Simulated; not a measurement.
**Magnetic state of MnF3 from several starts**

Wanted: the moments of MnF3 and the energy of each order that was tried.

Main program and level: unnamed code; LDA with U = 3.2 eV on Mn d; plane-wave spin-polarised DFT, collinear, default PAW files, self-consistent single point.

**1. Set-up**

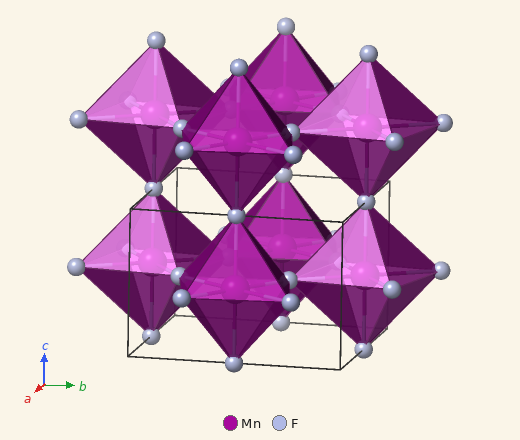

Start, viewed slightly off an axis; manganese purple, fluorine light blue. 1×1×2 cells are drawn. Some periodic images of atoms are drawn too.

**2. Start 1: ferro ++**

The first start has every moment pointing the same way.

The input, input.yaml:

```yaml
crystal:
  lattice:
    - [5.403362, 0.0, 0.0]
    - [0.0, 5.595392, 0.0]
    - [0.0, 0.0, 3.871361]
  atoms:
    - { symbol: Mn, position: [0.5, 0.0, 0.5], spin: 4.5 }
    - { symbol: Mn, position: [0.0, 0.5, 0.5], spin: 4.5 }
    - { symbol: F, position: [0.5, 0.0, 0.0] }
    - { symbol: F, position: [0.280777, 0.310064, 0.5] }
    - { symbol: F, position: [0.219223, 0.810064, 0.5] }
    - { symbol: F, position: [0.0, 0.5, 0.0] }
    - { symbol: F, position: [0.780777, 0.189936, 0.5] }
    - { symbol: F, position: [0.719223, 0.689936, 0.5] }
magnetization:
  spin_polarized: true
kpoints:
  mp_grid: { grid: [6, 6, 8] }
hamiltonian:
  xc: lda
  hubbard:
    sites: [{ species: Mn, l: d, u_eff: 3.2 }]
    projectors: ortho-atomic
scf:
  occupations: { method: fermi_dirac, width: 0.1 }
checkpoint:
  write: ground.run
  compress: false
  write_wavefunctions: false
  write_every: 100000
```

Run with:

```
$ dft run input.yaml --threads 4 --pin off --max-ram 8192MiB --backend cpu --events-out ev --progress --plain --runs-dir out
```

Numbers of over 12 decimals in the logs are rounded to 6 here.

Output:

```text
Engine: dft, aarch64-unknown-linux-gnu
Pseudopotentials: kind: paw
Pseudopotential: Mn, paw, valence charge 15, recommended cutoff 420 eV (normal), Mn.paw
Pseudopotential: F, paw, valence charge 7, recommended cutoff 420 eV (normal), F.paw
Functional definition: SPW92
  exchange = slater_x
  correlation = pw_c
Crystal: 8 atoms, lattice volume = 117.046 Å³
Basis set: ecut = 420 eV, 2305 PW (Γ)
Bands: 49, of which v1, the nominal top of the filled ones, is band 36 counted from 1 (35 counted from 0)
Symmetry: 8 space group operations
Space group: Pbam (ITA 55), of the structure as read, at distance tolerance 4.9e-5 Å
Magnetic group: BNS 55.353 (UNI 451), of the structure as read, at distance tolerance 4.9e-5 Å
k-points: 80 of 288
Non-local potential: Mn, projectors of the file, l = 0: 3, l = 1: 2, l = 2: 3, l = 3: 1
Non-local potential: F, projectors of the file, l = 0: 2, l = 1: 2, l = 2: 1
PAW form: soft (Blöchl's): semilocal exchange-correlation on the pseudo side does not see the compensation charge
PAW frozen core: Mn, regenerated for the run's functional, and the local potential with it (the file was generated under x = pbe(κ = 0.804, μ = 0.219515), c = pbe(β = 0.066725))
PAW frozen core: F, regenerated for the run's functional, and the local potential with it (the file was generated under x = pbe(κ = 0.804, μ = 0.219515), c = pbe(β = 0.066725))
PAW one-centre angular grid: Mn, 590 points (default); XC on 64 Gauss nodes
PAW one-centre angular grid: F, 110 points (default); XC on 64 Gauss nodes
Initial density: superposition of atomic densities (chi_scale 0.1, normalization cell, long waves kept (reshape's long-wave potential 0.04 eV rms))
Starting moments: Σ|m| = 9 μB on 2 of 8 sites
Initial wavefunctions: pseudopotential atomic-orbital guess
Functional: x = slater, c = lda
SCF iter   1: F=—  HF=-12469.188232 eV  |F-HF|=—  |Δ(HF+E_count)|=         —  Δρ=4.44e-1 (↑1.62e-1 ↓4.44e-1)  dr2=4.15e2  dr2_m=2.47e1  M=4.711 μB ∫|m|=4.712 μB  β_m=0.30  ethr=3.10e-3  ⟨swp⟩=6.3  Hψ=32694  notcnv=0  defer=77
preconditioner: auto → none  [metal: Δε(μ)=0.000 eV  Ē_g=13.788 eV  σ=0.100 eV  W_gap=0.00  n_scr=30 (ndim 8)  ℏωp=25.7 eV  f_vac=0.232  D(μ)=18.15/eV (n_scr^D=298)  sad-step TF]
SCF iter   2: F=—  HF=-12447.863948 eV  |F-HF|=—  |Δ(HF+E_count)|=    2.13e1  Δρ=1.09e-1 (↑9.30e-2 ↓1.09e-1)  dr2=2.48e1  dr2_m=9.82e-1  M=8.000 μB ∫|m|=8.116 μB  β_m=1.00  ethr=3.10e-3  ⟨swp⟩=4.2  Hψ=25471  notcnv=0  defer=328
SCF iter   3: F=—  HF=-12443.540878 eV  |F-HF|=—  |Δ(HF+E_count)|=    4.32e0  Δρ=5.66e-2 (↑4.73e-2 ↓5.66e-2)  dr2=7.44e0  dr2_m=5.30e-2  M=8.000 μB ∫|m|=8.231 μB  β_m=1.00  ethr=3.10e-3  ⟨swp⟩=3.4  Hψ=18225  notcnv=0  defer=612
SCF iter   4: F=—  HF=-12442.703735 eV  |F-HF|=—  |Δ(HF+E_count)|=   8.37e-1  Δρ=2.20e-2 (↑1.28e-2 ↓2.20e-2)  dr2=6.27e-1  dr2_m=6.82e-2  M=8.000 μB ∫|m|=8.307 μB  β_m=0.30  ethr=3.10e-3  ⟨swp⟩=3.0  Hψ=16506  notcnv=0  defer=638
Mixer restart at iter 4: flushing history
spin-set hold released at iteration 4 (site moments contracting): the magnetisation degrees of freedom join the quasi-Newton model from the next iteration; the mixer history was flushed
SCF iter   5: F=—  HF=-12443.033687 eV  |F-HF|=—  |Δ(HF+E_count)|=   3.30e-1  Δρ=1.25e-2 (↑1.25e-2 ↓1.22e-2)  dr2=7.40e-2  dr2_m=7.46e-2  M=8.000 μB ∫|m|=8.334 μB  β_m=0.43  ethr=8.71e-4  ⟨swp⟩=2.9  Hψ=13065  notcnv=0  defer=660
SCF iter   6: F=—  HF=-12443.417117 eV  |F-HF|=—  |Δ(HF+E_count)|=   3.83e-1  Δρ=1.02e-2 (↑7.07e-3 ↓1.02e-2)  dr2=2.24e-1  dr2_m=1.27e-2  M=8.000 μB ∫|m|=8.305 μB  β_m=0.46  ethr=1.03e-4  ⟨swp⟩=2.0  Hψ=14354  notcnv=0  defer=660
SCF iter   7: F=—  HF=-12443.511344 eV  |F-HF|=—  |Δ(HF+E_count)|=   9.42e-2  Δρ=2.79e-3 (↑2.79e-3 ↓1.07e-3)  dr2=2.82e-3  dr2_m=2.73e-3  M=8.000 μB ∫|m|=8.302 μB  β_m=0.55  ethr=1.03e-4  ⟨swp⟩=2.2  Hψ=14826  notcnv=0  defer=662
SCF iter   8: F=—  HF=-12443.513270 eV  |F-HF|=—  |Δ(HF+E_count)|=   1.93e-3  Δρ=1.74e-3 (↑1.74e-3 ↓6.21e-4)  dr2=1.52e-3  dr2_m=9.96e-4  M=8.000 μB ∫|m|=8.292 μB  β_m=0.66  ethr=3.92e-6  ⟨swp⟩=2.0  Hψ=12884  notcnv=0  defer=663
SCF iter   9: F=—  HF=-12443.514376 eV  |F-HF|=—  |Δ(HF+E_count)|=   1.11e-3  Δρ=8.64e-4 (↑8.64e-4 ↓5.52e-4)  dr2=1.01e-3  dr2_m=1.98e-4  M=8.000 μB ∫|m|=8.281 μB  β_m=0.64  ethr=2.11e-6  ⟨swp⟩=2.0  Hψ=12013  notcnv=0  defer=663
SCF iter  10: F=—  HF=-12443.514365 eV  |F-HF|=—  |Δ(HF+E_count)|=   1.07e-5  Δρ=4.70e-4 (↑4.70e-4 ↓3.24e-4)  dr2=2.60e-4  dr2_m=8.14e-5  M=8.000 μB ∫|m|=8.278 μB  β_m=0.68  ethr=1.40e-6  ⟨swp⟩=2.0  Hψ=11838  notcnv=0  defer=663
SCF iter  11: F=—  HF=-12443.514414 eV  |F-HF|=—  |Δ(HF+E_count)|=   4.94e-5  Δρ=1.04e-4 (↑1.04e-4 ↓3.35e-5)  dr2=9.29e-6  dr2_m=3.82e-6  M=8.000 μB ∫|m|=8.273 μB  β_m=0.73  ethr=3.62e-7  ⟨swp⟩=2.0  Hψ=11566  notcnv=0  defer=663
SCF iter  12: F=—  HF=-12443.514414 eV  |F-HF|=—  |Δ(HF+E_count)|=   4.49e-7  Δρ=3.24e-5 (↑3.24e-5 ↓1.31e-5)  dr2=6.35e-7  dr2_m=4.60e-7  M=8.000 μB ∫|m|=8.273 μB  β_m=0.87  ethr=1.29e-8  ⟨swp⟩=2.3  Hψ=10815  notcnv=0  defer=663
SCF iter  13: F=-12443.514414 eV  HF=-12443.514414 eV  |F-HF|=1.00e-8  |Δ(HF+E_count)|=   6.48e-8  Δρ=3.77e-6 (↑3.77e-6 ↓3.19e-6)  dr2=1.57e-8  dr2_m=5.76e-9  M=8.000 μB ∫|m|=8.272 μB  ethr=1.39e-10  ⟨swp⟩=1.9  Hψ=20796  notcnv=0
SCF 1 converged in 13 iterations: F = -12443.514414 eV  dr2 = 1.57e-8
  greatest PAW one-centre occupation: 1.002 electrons in one spin orbital (limit 2), on the Mn atom at site 0 (counted from 0), in its partial waves of l = 1
SCF converged after 13 iterations
Magnetization: 8.0000 μB (40.0000 up, 32.0000 down)
Absolute magnetization: 8.2930 μB (∫|ρ↑−ρ↓|, with the PAW one-centre terms)
Spin contamination: 0.1020 ħ² per cell (⟨S²⟩ above its minimum at these occupations)
Per-site moments (μB) at R_I (Å): [(3.305362, 0.764093), (3.305362, 0.764093), (0.020330, 0.79846820625), (0.020108, 0.764093), (0.020108, 0.764093), (0.020330, 0.79846820625), (0.020108, 0.764093), (0.020108, 0.764093)]
Free energy (F): -12443.514414 eV
Harris-Foulkes:  -12443.514414 eV  (|F-HF|=1.00e-8)
Internal energy: -12443.493420 eV  (E = F + TS)
E sigma→0 (E₀):  -12443.503917 eV
Entropy (-TS):   -0.020994 eV (-2.624 meV/atom)
Fermi energy:    1.692983 eV
--- Per-component energies (eV) ---
  E_band       = -1180.475238
  E_kinetic    = 1811.732177
  E_local      = -10119.965154  (includes V_loc(G=0)·N_el)
  E_nonlocal   = 951.032905
  E_hartree    = 4030.915898
  E_xc         = -683.047367
  E_vxc        = -882.389297  (∫ρ·V_xc dr)
  E_hubbard    = 2.625120  (on-site DFT+U / exact-exchange correction)
  E_vhub       = -10.701440  (the Hubbard potential's part of the band-sum identity)
  E_paw        = -3607.301239  (= ΣΔE_a)
  E_vpaw       = -992.038210  (= ΣTr[D̂ρ^β])
  E_aug_tail   = 0.012144  (compensation charges beyond the density's cutoff)
  E_ewald      = -4830.945319
  E_core_change = 1.447416  (= ΣΔE_core)
  E_smearing   = -0.020994  (= −TS)
  E_closure    = 0.000000  (closes the sum)
  Σ components = -12443.514414   (vs F -12443.514414, Δ=0.00e0)
Occupation matrices written to <dir>
```

It took 22 s on 4 threads of Arm Neoverse V1, shared host; peak memory 1.1 GiB.

Site moment by atom:

| atom | site moment (μB) |
| --- | --- |
| Mn1 | 3.31 |
| Mn2 | 3.31 |
| F3 | 0.02 |
| F4 | 0.02 |
| F5 | 0.02 |
| F6 | 0.02 |
| F7 | 0.02 |
| F8 | 0.02 |

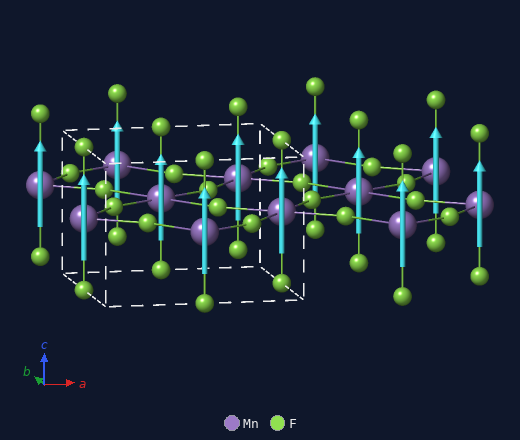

Site moment as arrows, the longest 3.31 μB. Up and down stand for the sign. Arrows give size and sign along the axis of quantisation, drawn up and down the page. 2×2×1 cells are drawn. Some periodic images of atoms are drawn too.

The run ends ferromagnetic, with moments up to 3.31 μB.

**3. Order 2, typed as antiferro q=(1/2,1/2,1/2) +−+−**

Wavevectors q are in fractions of the reciprocal vectors of the first cell as typed.

Opposed moments come next.

The shells start from the occupation matrices of the lowest run so far, in the hope that the orders share one orbital state.

The cell is doubled to 16 atoms to hold this order.

The input, input.yaml:

```yaml
crystal:
  lattice:
    - [10.806724, 0.0, 0.0]
    - [5.403362, 5.595392, 0.0]
    - [5.403362, 0.0, 3.871361]
  atoms:
    - { symbol: Mn, position: [0.0, 0.0, 0.5], spin: 4.5 }
    - { symbol: Mn, position: [0.5, 0.0, 0.5], spin: -4.5 }
    - { symbol: Mn, position: [0.5, 0.5, 0.5], spin: 4.5 }
    - { symbol: Mn, position: [0.0, 0.5, 0.5], spin: -4.5 }
    - { symbol: F, position: [0.25, 0.0, 0.0] }
    - { symbol: F, position: [0.75, 0.0, 0.0] }
    - { symbol: F, position: [0.7353565, 0.310064, 0.5] }
    - { symbol: F, position: [0.2353565, 0.310064, 0.5] }
    - { symbol: F, position: [0.4545795, 0.810064, 0.5] }
    - { symbol: F, position: [0.9545795, 0.810064, 0.5] }
    - { symbol: F, position: [0.75, 0.5, 0.0] }
    - { symbol: F, position: [0.25, 0.5, 0.0] }
    - { symbol: F, position: [0.0454205, 0.189936, 0.5] }
    - { symbol: F, position: [0.5454205, 0.189936, 0.5] }
    - { symbol: F, position: [0.7646435, 0.689936, 0.5] }
    - { symbol: F, position: [0.2646435, 0.689936, 0.5] }
magnetization:
  spin_polarized: true
kpoints:
  mp_grid: { grid: [7, 5, 7] }
hamiltonian:
  xc: lda
  hubbard:
    occupation_matrices:
      a0_more:
        matrix:
          - [0.6992, 0.0, 0.0, 0.0706, 0.2134]
          - [0.0, 0.9956, -0.0008, 0.0, 0.0]
          - [0.0, -0.0008, 0.9961, 0.0, 0.0]
          - [0.0706, 0.0, 0.0, 0.9639, -0.0873]
          - [0.2134, 0.0, 0.0, -0.0873, 0.752]
      a0_less:
        matrix:
          - [0.1723, 0.0, 0.0, -0.012, -0.0412]
          - [0.0, 0.0852, 0.0187, 0.0, 0.0]
          - [0.0, 0.0187, 0.0722, 0.0, 0.0]
          - [-0.012, 0.0, 0.0, 0.0859, 0.023]
          - [-0.0412, 0.0, 0.0, 0.023, 0.1626]
      a1_more:
        matrix:
          - [0.6992, 0.0, 0.0, 0.0706, -0.2134]
          - [0.0, 0.9956, 0.0008, 0.0, 0.0]
          - [0.0, 0.0008, 0.9961, 0.0, 0.0]
          - [0.0706, 0.0, 0.0, 0.9639, 0.0873]
          - [-0.2134, 0.0, 0.0, 0.0873, 0.752]
      a1_less:
        matrix:
          - [0.1723, 0.0, 0.0, -0.012, 0.0412]
          - [0.0, 0.0852, -0.0187, 0.0, 0.0]
          - [0.0, -0.0187, 0.0722, 0.0, 0.0]
          - [-0.012, 0.0, 0.0, 0.0859, -0.023]
          - [0.0412, 0.0, 0.0, -0.023, 0.1626]
    sites:
      - { site: 0, l: d, u_eff: 3.2, starting_ns: [{ spin: up, occupation_matrix: a0_more }, { spin: down, occupation_matrix: a0_less }] }
      - { site: 1, l: d, u_eff: 3.2, starting_ns: [{ spin: up, occupation_matrix: a0_less }, { spin: down, occupation_matrix: a0_more }] }
      - { site: 2, l: d, u_eff: 3.2, starting_ns: [{ spin: up, occupation_matrix: a1_more }, { spin: down, occupation_matrix: a1_less }] }
      - { site: 3, l: d, u_eff: 3.2, starting_ns: [{ spin: up, occupation_matrix: a1_less }, { spin: down, occupation_matrix: a1_more }] }
    projectors: ortho-atomic
scf:
  occupations: { method: fermi_dirac, width: 0.1 }
  lower_state_search: "off"
checkpoint:
  write: ground.run
  compress: false
  write_wavefunctions: false
  write_every: 100000
output:
  write_density: true
  write_potential: true
  elf: true
  volumetric_format: npy
```

Output:

```text
[...]
Crystal: 16 atoms, lattice volume = 234.093 Å³
Basis set: ecut = 420 eV, 4569 PW (Γ)
Bands: 98, of which v1, the nominal top of the filled ones, is band 72 counted from 1 (71 counted from 0)
Symmetry: 4 space group operations
[...]
k-points: 72 of 245
[...]
Starting moments: Σ|m| = 18 μB on 4 of 16 sites
Starting magnetic order: antiferromagnet; a translation exchanges its spin sublattices: spin-degenerate at every k-point
[...]
the translation (0.5, 0, 0) carries every atom to within crystal.symmetry.tolerance of an atom of its element with the starting moment reversed, but both spin channels are solved: the dense FFT box has an odd point count along it
SCF iter   1: F=—  HF=-24940.131835 eV  |F-HF|=—  |Δ(HF+E_count)|=         —  Δρ=3.42e-1 (↑3.42e-1 ↓3.42e-1)  dr2=8.65e2  dr2_m=5.18e1  M=0.000 μB ∫|m|=7.129 μB  β_m=0.30  ethr=3.10e-3  ⟨swp⟩=5.3  Hψ=57941  notcnv=0  defer=860
[...]
SCF iter   2: F=—  HF=-24900.634435 eV  |F-HF|=—  |Δ(HF+E_count)|=    3.95e1  Δρ=1.11e-1 (↑1.11e-1 ↓1.11e-1)  dr2=5.97e1  dr2_m=2.70e0  M=0.000 μB ∫|m|=15.732 μB  β_m=1.00  ethr=3.10e-3  ⟨swp⟩=4.0  Hψ=44228  notcnv=0  defer=1128
[...]
spin=Collinear: Resta preconditioning applied to the charge; magnetization (m = ρ↑ − ρ↓) channel mixes plain (no charge-response kernel on spin).
SCF iter   3: F=—  HF=-24888.404681 eV  |F-HF|=—  |Δ(HF+E_count)|=    1.22e1  Δρ=5.79e-2 (↑5.79e-2 ↓5.79e-2)  dr2=1.82e1  dr2_m=1.07e-1  M=0.000 μB ∫|m|=15.893 μB  β_m=1.00  ethr=3.10e-3  ⟨swp⟩=4.0  Hψ=30798  notcnv=0  defer=1978
[...]
SCF iter  14: F=-24886.760185 eV  HF=-24886.760185 eV  |F-HF|=5.66e-9  |Δ(HF+E_count)|=   3.55e-7  Δρ=2.92e-6 (↑2.92e-6 ↓2.92e-6)  dr2=4.44e-8  dr2_m=3.51e-9  M=-0.000 μB ∫|m|=15.987 μB  ethr=6.94e-11  ⟨swp⟩=11.7  Hψ=66429  notcnv=0
SCF 1 converged in 14 iterations: F = -24886.760185 eV  dr2 = 4.44e-8
[...]
SCF converged after 14 iterations
Magnetization: -0.0000 μB (72.0000 up, 72.0000 down)
Absolute magnetization: 16.0087 μB (∫|ρ↑−ρ↓|, with the PAW one-centre terms)
[...]
Per-site moments (μB) at R_I (Å): [(3.191469, 0.764093), (-3.191469, 0.764093), (3.296351, 0.764093), (-3.296351, 0.764093), (8.779453054807723e-10, 0.79846820625), (8.779456935839988e-10, 0.79846820625), (0.029712, 0.764093), (-0.029712, 0.764093), (0.022333, 0.764093), (-0.022333, 0.764093), (-2.203523910254611e-9, 0.79846820625), (-2.2035234932757972e-9, 0.79846820625), (-0.022333, 0.764093), (0.022333, 0.764093), (-0.029712, 0.764093), (0.029712, 0.764093)]
Free energy (F): -24886.760185 eV
[...]
Internal energy: -24886.758032 eV  (E = F + TS)
E sigma→0 (E₀):  -24886.759109 eV
Entropy (-TS):   -0.002153 eV (-0.135 meV/atom)
Fermi energy:    1.789540 eV
[...]
--- Specified on-site occupations, and those of the state reported ---
  electrons in the specified blocks: 19.9400 specified, 19.9282 found
  site 1 (l=d) ↓: largest change of an orbital's occupation 0.1035; electrons 4.4068 specified, 4.3292 found; spectral distance 0.1048
  site 0 (l=d) ↑: largest change of an orbital's occupation 0.1035; electrons 4.4068 specified, 4.3292 found; spectral distance 0.1048
[...]
--- Band table (eV; the first three rows and the last of 144) ---
  k-point 0 ↑: bands = [... 68 lower, 0.2647, 0.3246, 0.5596, 0.7142, 2.2877, 3.0499, 4.7213, 4.8182, ... 22 higher]
  k-point 1 ↑: bands = [... 68 lower, 0.1934, 0.2964, 0.5915, 0.8631, 2.4932, 3.1689, 4.7111, 4.8188, ... 22 higher]
  k-point 2 ↑: bands = [... 68 lower, 0.0982, 0.2805, 0.5991, 0.9448, 2.6196, 3.2345, 4.7074, 4.8213, ... 22 higher]
  k-point 71 ↓: bands = [... 68 lower, 0.2146, 0.2225, 0.7261, 0.7849, 2.4359, 2.8393, 4.7196, 4.8851, ... 22 higher]
Occupation matrices written to <dir>
```

Wall time 1.8 min (4 threads); peak memory 2.8 GiB; 7.2 min of CPU time.

Site moment by atom:

| atom | site moment (μB) |
| --- | --- |
| Mn1 | 3.19 |
| Mn2 | -3.19 |
| Mn3 | 3.30 |
| Mn4 | -3.30 |
| F5 | 0.00 |
| F6 | 0.00 |
| F7 | 0.03 |
| F8 | -0.03 |
| F9 | 0.02 |
| F10 | -0.02 |
| F11 | 0.00 |
| F12 | 0.00 |
| F13 | -0.02 |
| F14 | 0.02 |
| F15 | -0.03 |
| F16 | 0.03 |

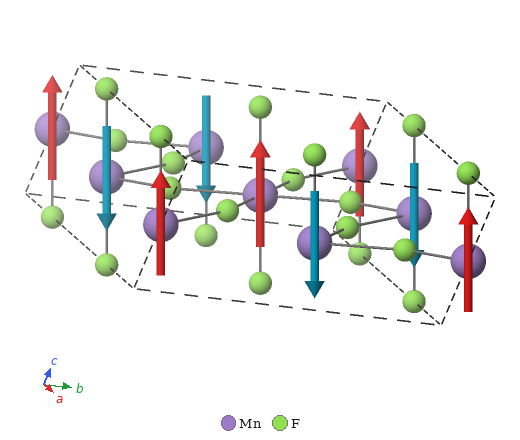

Site moment as arrows, the longest 3.30 μB. Up and down stand for the sign. Arrows give size and sign along the axis of quantisation, drawn up and down the page. The two directions have two colours. Some periodic images of atoms are drawn too.

The run ends antiferromagnetic, with moments up to 3.30 μB, 16.8 meV an atom above the first run in free energy.

(Part 1 of 2 ends here.)

[Logs and program files are shortened in this print: banners, set-up blocks, solver, clock and traceback lines can be left out without a mark of their own.]

[Logs are printed without paths, hosts, clocks, repeated set-up lines and the standing remarks that a program may print on its own settings, such as how far it seeks lower states.]

[Hosts, paths, dates, database ids (printed as entryN), source tags and the programs' standing remarks are cut or masked in the printed files.]

[Where a cell is said to come from a database of computed structures, the database is the Materials Project.]
